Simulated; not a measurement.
Run report: Ti, single-point calculation

System: Ti (P6₃/mmc, 8 atoms in the cell).
Method: DFT PBE, scalar-relativistic, plane waves, PAW, no spin polarisation.

The structure derives from an entry of the Crystallography Open Database. It belongs to a series of runs on one base structure; here: the relaxed cell repeated 4 times. Figures and captions count atoms from 1; the log counts them from 0 in places.

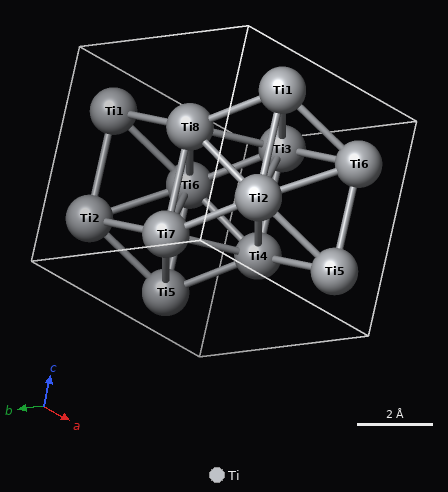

Fig. 1: The input geometry (ball-and-stick view of the cell of the calculation, seen at an oblique angle; atoms are numbered from 1 in the order of the input). An atom can appear more than once, as a periodic image. Near neighbours in the periodic cell (some may lie outside the picture): Ti has 12 Ti at 2.88 to 2.94 Å.

## Input file
```yaml
crystal:
  lattice:
    - [-1.4692290306, -2.544779329, 4.6506340146]
    - [-1.4692290306, -2.544779329, -4.6506340146]
    - [5.8769161226, 0.0, 0.0]
  atoms:
    - { symbol: Ti, position: [0.2916666667, 0.0416666667, 0.8333333333] }
    - { symbol: Ti, position: [0.2916666667, 0.0416666667, 0.3333333333] }
    - { symbol: Ti, position: [0.7916666667, 0.5416666667, 0.8333333333] }
    - { symbol: Ti, position: [0.7916666667, 0.5416666667, 0.3333333333] }
    - { symbol: Ti, position: [0.7083333333, 0.9583333333, 0.1666666667] }
    - { symbol: Ti, position: [0.7083333333, 0.9583333333, 0.6666666667] }
    - { symbol: Ti, position: [0.2083333333, 0.4583333333, 0.1666666667] }
    - { symbol: Ti, position: [0.2083333333, 0.4583333333, 0.6666666667] }
basis:
  ecutwfc: 420
kpoints:
  mp_grid: { grid: [14, 14, 14] }
hamiltonian:
  xc: pbe
scf:
  occupations: { method: gaussian, width: 0.15 }
output:
  forces: true
  stress: true
  eigenvalues: true
  write_density: true
  write_potential: true
  elf: true
  volumetric_format: npy
```

Launch command:
```bash
dft run input.yaml --threads 2 --pin off --max-ram 5120MiB --backend cpu --events-out ev --progress --plain --runs-dir out
```

## Output
```
Engine: dft, aarch64-unknown-linux-gnu
Pseudopotentials: kind: paw
Pseudopotential: Ti, paw, valence charge 12, recommended cutoff 420 eV (normal), Ti.paw
Functional definition: PBE
  parameter kappa = 0.804
  parameter beta = 0.06672455060314922
  exchange = pbe_x(kappa = kappa, mu = beta*pi^2/3)
  correlation = pbe_c(beta = beta)
Crystal: 8 atoms, lattice volume = 139.105 Å³
Basis set: ecut = 420 eV, 2723 PW (Γ), exchange–correlation on 80×80×80 points (8 copies of the dense FFT grid, shifted against one another)
Bands: 58, of which v1, the nominal top of the filled ones, is band 48 counted from 1 (47 counted from 0)
Symmetry: 32 space group operations
Space group: P63/mmc (ITA 194), of the structure as read, at distance tolerance 5.2e-5 Å
k-points: 428 of 2744
Non-local potential: Ti, projectors of the file, l = 0: 3, l = 1: 2, l = 2: 3, l = 3: 1
PAW form: soft (Blöchl's): semilocal exchange-correlation on the pseudo side does not see the compensation charge
PAW one-centre angular grid: Ti, 590 points (default); XC on 64 Gauss nodes
Initial density: superposition of atomic densities (neutral atoms: chi_scale 0, normalization atom), corrected by the library's trained network
Initial wavefunctions: pseudopotential atomic-orbital guess
Functional: x = pbe(κ = 0.804, μ = 0.2195149727645171), c = pbe(β = 0.06672455060314922)
SCF iter   1: F=—  HF=-19997.382277 eV  |F-HF|=—  |Δ(HF+E_count)|=         —  Δρ=4.54e-3  dr2=1.22e-2  ethr=1.77e-3  ⟨swp⟩=5.9  Hψ=95264  notcnv=0
preconditioner: auto → Kerker (q_TF=auto, 2.565 Å⁻¹)  [metal: Δε(μ)=0.002 eV  Ē_g=2.375 eV  σ=0.150 eV  W_gap=0.01  n_scr=44 (ndim 8)  ℏωp=17.8 eV  f_vac=0.000  D(μ)=8.12/eV (n_scr^D=70)]
SCF iter   2: F=—  HF=-19997.380218 eV  |F-HF|=—  |Δ(HF+E_count)|=   2.06e-3  Δρ=2.55e-3  dr2=4.89e-3  ethr=1.27e-5  ⟨swp⟩=2.1  Hψ=34257  notcnv=0  defer=1
SCF iter   3: F=—  HF=-19997.380677 eV  |F-HF|=—  |Δ(HF+E_count)|=   4.59e-4  Δρ=5.23e-4  dr2=2.06e-4  ethr=5.09e-6  ⟨swp⟩=3.0  Hψ=51426  notcnv=0  defer=1
SCF iter   4: F=—  HF=-19997.380654 eV  |F-HF|=—  |Δ(HF+E_count)|=   2.30e-5  Δρ=1.72e-4  dr2=3.07e-5  ethr=2.15e-7  ⟨swp⟩=2.0  Hψ=42079  notcnv=0  defer=1
SCF iter   5: F=—  HF=-19997.380625 eV  |F-HF|=—  |Δ(HF+E_count)|=   2.90e-5  Δρ=8.00e-5  dr2=6.75e-6  ethr=3.20e-8  ⟨swp⟩=2.0  Hψ=31126  notcnv=0  defer=1
SCF iter   6: F=—  HF=-19997.380626 eV  |F-HF|=—  |Δ(HF+E_count)|=   5.48e-7  Δρ=2.11e-5  dr2=6.26e-7  ethr=7.03e-9  ⟨swp⟩=1.1  Hψ=24787  notcnv=0  defer=1
SCF iter   7: F=-19997.380626 eV  HF=-19997.380626 eV  |F-HF|=6.21e-9  |Δ(HF+E_count)|=   5.68e-8  Δρ=2.87e-6  dr2=1.29e-8  ethr=1.04e-10  ⟨swp⟩=8.8  Hψ=134077  notcnv=0
SCF 1 converged in 7 iterations: F = -19997.380626 eV  dr2 = 1.29e-8
  greatest PAW one-centre occupation: 0.999 electrons in one spin orbital (limit 2), on the Ti atom at site 7 (counted from 0), in its partial waves of l = 0
```

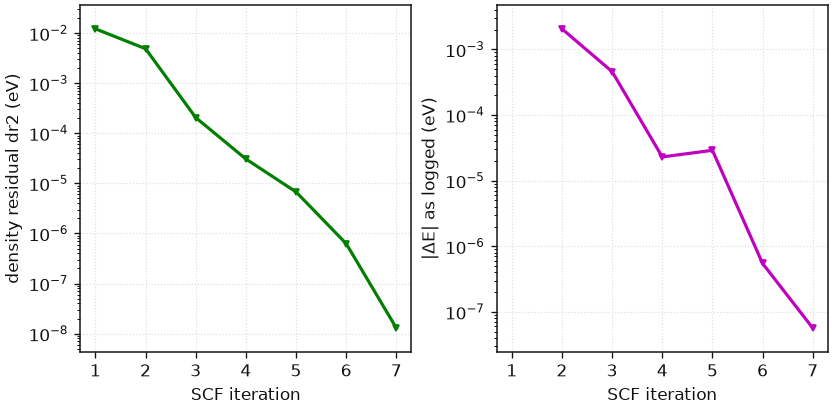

Fig. 2: Convergence of the self-consistent field: density residual dr2 and size of the energy change against the SCF iteration. The residual falls at every step.

```
SCF converged after 7 iterations
Free energy (F): -19997.380626 eV
Harris-Foulkes:  -19997.380626 eV  (|F-HF|=6.21e-9)
Internal energy: -19997.287305 eV  (E = F + TS)
E sigma→0 (E₀):  -19997.333965 eV
Entropy (-TS):   -0.093321 eV (-11.665 meV/atom)
Fermi energy:    13.364942 eV
--- Per-component energies (eV) ---
  E_band       = -1261.407722
  E_kinetic    = 2178.674043
  E_local      = -6507.572603  (includes V_loc(G=0)·N_el)
  E_nonlocal   = 64.253206
  E_hartree    = 2672.664988
  E_xc         = -779.701263
  E_vxc        = -975.440602  (∫ρ·V_xc dr)
  E_paw        = -8380.418223  (= ΣΔE_a)
  E_vpaw       = -1366.660502  (= ΣTr[D̂ρ^β])
  E_aug_tail   = 0.000924  (compensation charges beyond the density's cutoff)
  E_ewald      = -9245.188378
  E_smearing   = -0.093321  (= −TS)
  E_closure    = 0.000000  (closes the sum)
  Σ components = -19997.380626   (vs F -19997.380626, Δ=0.00e0)
--- Forces (eV/Å), atoms counted from 1 ---
  atom   1  Ti    -0.00001988     0.00001148     0.00000000
  atom   2  Ti    -0.00001988     0.00001148     0.00000000
  atom   3  Ti    -0.00001988     0.00001148     0.00000000
  atom   4  Ti    -0.00001988     0.00001148     0.00000000
  atom   5  Ti     0.00001988    -0.00001148    -0.00000000
  atom   6  Ti     0.00001988    -0.00001148    -0.00000000
  atom   7  Ti     0.00001988    -0.00001148    -0.00000000
  atom   8  Ti     0.00001988    -0.00001148    -0.00000000
  max |Σ_I F_I| component: 1.73e-18 eV/Å
--- Stress (GPa, compression-positive) ---
        0.056096      -0.000185      -0.000000
       -0.000185       0.055882       0.000000
       -0.000000       0.000000       0.040559
  P = ⅓ Tr σ = 0.0508 GPa (0.508 kbar)
--- Band table (eV; the first three rows and the last of 428) ---
  k-point 0: bands = ["-43.4518", "-43.3338", "-43.3139", "-43.3114", "-43.3114", "-43.3114", "-43.3114", "-43.2890", "-20.0563", "-19.9525", "-19.9525", "-19.9525", "-19.9525", "-19.8873", "-19.7637", "-19.7497", "-19.5578", "-19.5215", "-19.5055", "-19.5055", "-19.5055", "-19.5055", "-19.4721", "-19.4721", "-19.4721", "-19.4721", "-19.4153", "-19.4153", "-19.3852", "-19.3459", "-19.3139", "-19.3139", "7.1807", "10.6836", "10.8271", "10.8271", "10.8271", "10.8271", "11.0253", "11.2071", "11.5211", "12.5525", "12.5525", "12.5525", "12.5525", "12.7286", "13.8451", "13.9969", "14.1292", "14.1399", "14.1399", "14.2599", "14.5461", "14.6403", "14.6403", "14.6830", "14.6830", "14.6830"]
  k-point 1: bands = ["-43.4506", "-43.3359", "-43.3134", "-43.3114", "-43.3114", "-43.3114", "-43.3114", "-43.2888", "-20.0535", "-19.9496", "-19.9496", "-19.9496", "-19.9496", "-19.8814", "-19.7584", "-19.7566", "-19.5561", "-19.5163", "-19.5124", "-19.5124", "-19.5124", "-19.5124", "-19.4683", "-19.4683", "-19.4683", "-19.4683", "-19.4211", "-19.4172", "-19.3843", "-19.3471", "-19.3200", "-19.3147", "7.2167", "10.7123", "10.8476", "10.8476", "10.8476", "10.8476", "10.9151", "11.2757", "11.5408", "12.5661", "12.5661", "12.5661", "12.5661", "12.7234", "13.8561", "14.0070", "14.0392", "14.0544", "14.1653", "14.3455", "14.5253", "14.5404", "14.5404", "14.5404", "14.5404", "14.6213"]
  k-point 2: bands = ["-43.4468", "-43.3417", "-43.3119", "-43.3114", "-43.3114", "-43.3114", "-43.3114", "-43.2883", "-20.0451", "-19.9412", "-19.9412", "-19.9412", "-19.9412", "-19.8638", "-19.7753", "-19.7428", "-19.5511", "-19.5281", "-19.5281", "-19.5281", "-19.5281", "-19.5025", "-19.4615", "-19.4615", "-19.4615", "-19.4615", "-19.4382", "-19.4230", "-19.3814", "-19.3507", "-19.3379", "-19.3169", "7.3238", "10.6882", "10.7964", "10.9077", "10.9077", "10.9077", "10.9077", "11.3786", "11.5994", "12.6049", "12.6049", "12.6049", "12.6049", "12.7150", "13.8557", "13.8766", "13.8891", "14.0368", "14.2410", "14.2633", "14.2633", "14.2633", "14.2633", "14.4607", "14.4640", "14.5723"]
  k-point 427: bands = ["-43.3475", "-43.3475", "-43.3475", "-43.3475", "-43.3343", "-43.3343", "-43.2886", "-43.2886", "-19.7871", "-19.7871", "-19.7865", "-19.7865", "-19.7865", "-19.7865", "-19.7524", "-19.7524", "-19.7318", "-19.7318", "-19.5933", "-19.5933", "-19.5188", "-19.5188", "-19.4883", "-19.4883", "-19.4823", "-19.4823", "-19.4823", "-19.4823", "-19.4187", "-19.4187", "-19.4187", "-19.4187", "10.2164", "10.2164", "10.2164", "10.2164", "11.0558", "11.0558", "11.7479", "11.7479", "12.0599", "12.0599", "12.1448", "12.1448", "12.8372", "12.8372", "12.8372", "12.8372", "13.5308", "13.5308", "13.7807", "13.7807", "13.7807", "13.7807", "14.0424", "14.0424", "14.5042", "14.5042"]
```

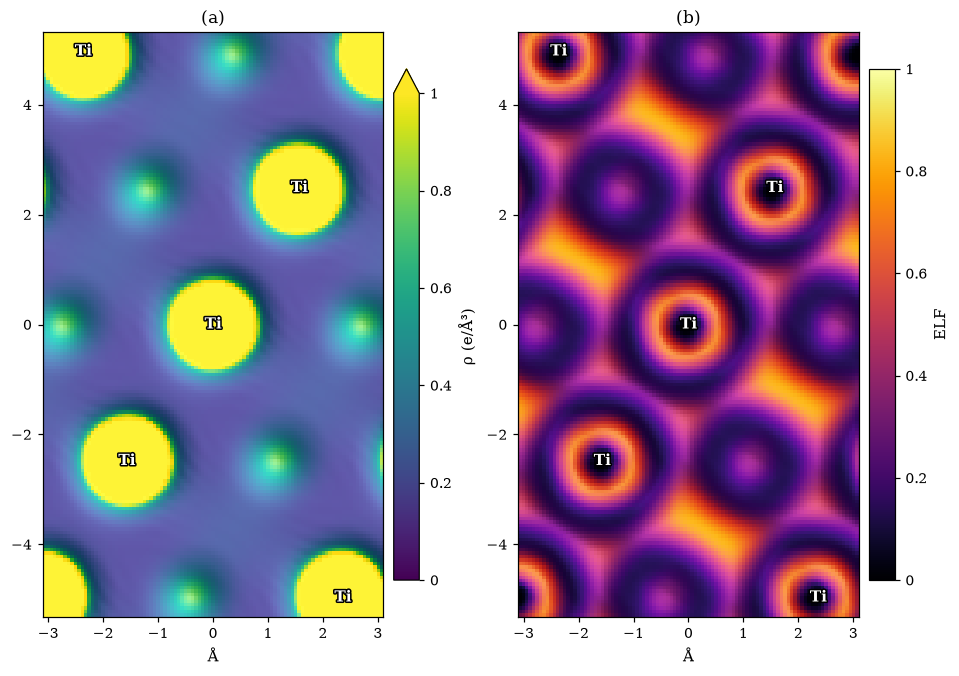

Fig. 3: (a) valence pseudo-density; (b) electron localisation function on the (001) plane of the calculation cell. Ti–Ti (2.94 Å): the density is about 0.19 e/Å³ at the midpoint; the ELF is about 0.25 at the midpoint; no shared electron pair. Away from the nuclei the density in this plane falls to 0.18 e/Å³ at its lowest. The strong features right at Ti lie inside the PAW spheres (semicore, d or f shells) and say nothing about bonding. The fields are those of the smooth PAW valence density.

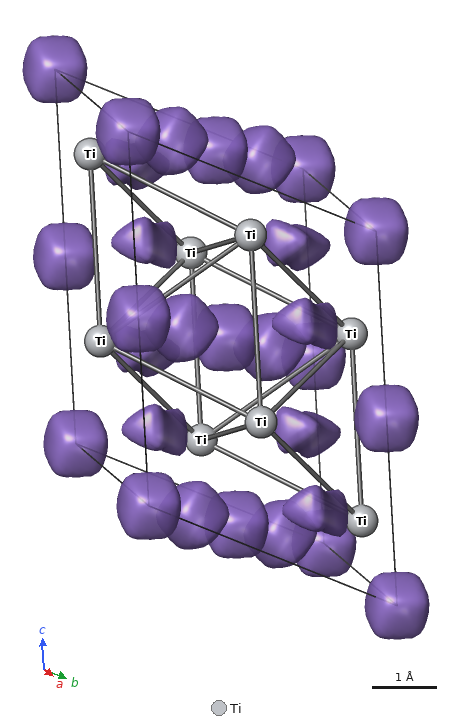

Fig. 4: Isosurface of the ELF at 0.6 (purple), seen slightly off an axis. Only the valence region is drawn (cores and ρ < 0.01 e/Å³ removed). Sticks mark near contacts. The outline is the calculation cell. Profiles from the grid: Ti–Ti (2.88 Å): the ELF is about 0.20 at the midpoint (no shared electron pair). Ti–Ti (2.94 Å): the ELF is about 0.25 at the midpoint; no shared electron pair.

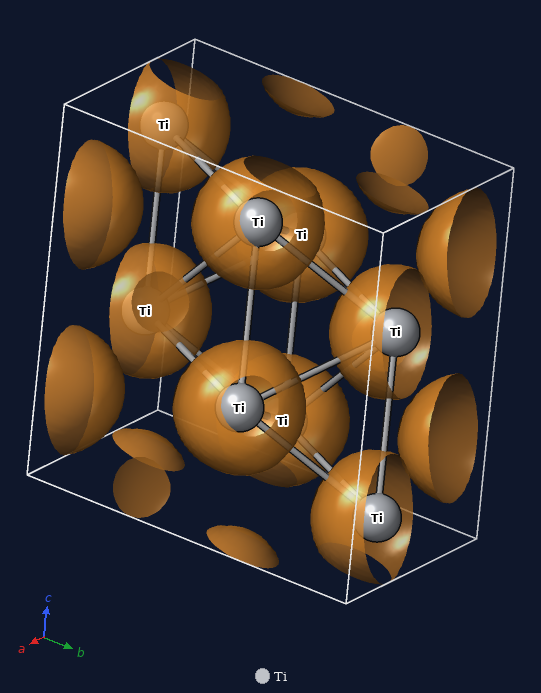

Fig. 5: Isosurface of the valence charge density (pseudo) at 0.3 e/Å³ (orange), seen slightly off an axis. Sticks mark near contacts. The outline is the calculation cell. At this value the density breaks into separate islands; it holds about 80 % of the electrons treated as valence (semicore included). It is pinched off along the Ti–Ti (2.88 Å) and Ti–Ti (2.94 Å) contacts. On the grid the lowest density along these lines, outside the cores, is 0.19 e/Å³ (Ti–Ti, 2.88 Å) and 0.19 e/Å³ (Ti–Ti, 2.94 Å).

## Results in brief

```tsv
quantity	value
outcome	converged
space group (tolerance 0.01 Å)	P6₃/mmc (194)
electrons treated	96
free energy	−19997.3806 eV
Fermi energy	13.365 eV
gap on the k-point mesh	none (metallic)
pressure	0.05 GPa
largest force (length of the vector)	under 0.001 eV/Å
hardware	2 threads of Arm Neoverse V2, 24 GiB of memory available, shared host
wall time	1.7 min (CPU time 3.5 min)
peak memory	2.1 GiB
```
